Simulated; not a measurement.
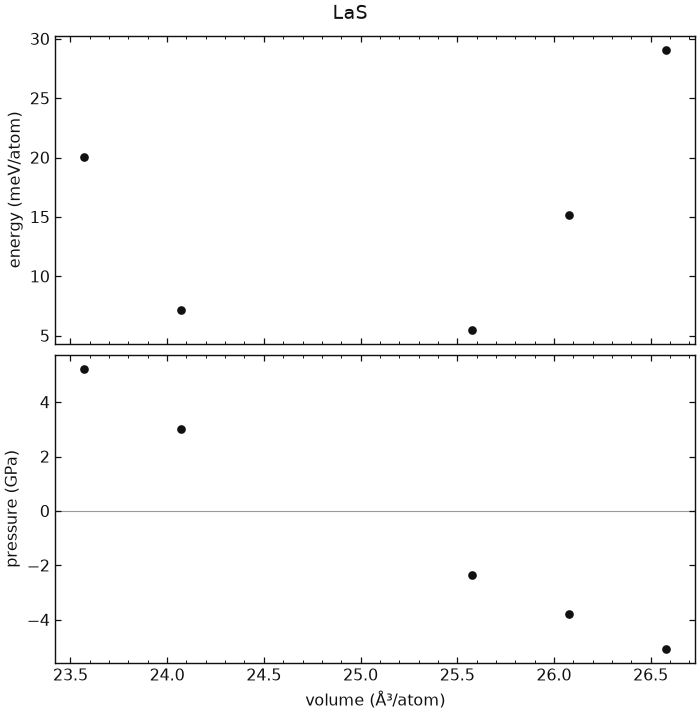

The plot gives the computed energy and pressure against volume for LaS, space group Fm-3m (No. 225).

Cell as given: a = 4.139 Å, b = 4.139 Å, c = 4.139 Å, α = 60.00°, β = 60.00°, γ = 60.00°; 2 atoms.

Method: all-electron LAPW DFT, no spin polarisation; energies at scaled volumes of the given cell, shape and fractions fixed, counted from the fit's minimum, third-order Birch-Murnaghan fit. Level: PBEsol. Hubbard U: La f 5 eV.

k mesh 8×8×8; occupations tetrahedron; potentials all electron LAPW, scalar relativistic; program settings basis error eV/atom 0.001.

The points at volume 24.57 Å³/atom and 25.08 Å³/atom are left out of the plot. What values does the calculation give there?

| volume (Å³/atom) | energy (meV/atom) | pressure (GPa) |
| --- | --- | --- |
| 24.57 | 0.88 | 1.01 |
| 25.08 | 0.55 | −0.78 |

Limits of the calculation: the program warns: filled band counts differ across k points; the program warns: tetrahedron derivatives may miss energy slope.

Run time: the PBEsol+U equation of state behind this (2 atoms in its input) took 22 s on 2 threads of Intel Xeon Platinum 8488C (Sapphire Rapids). The host was shared, so the time is rough. The program was a development build.
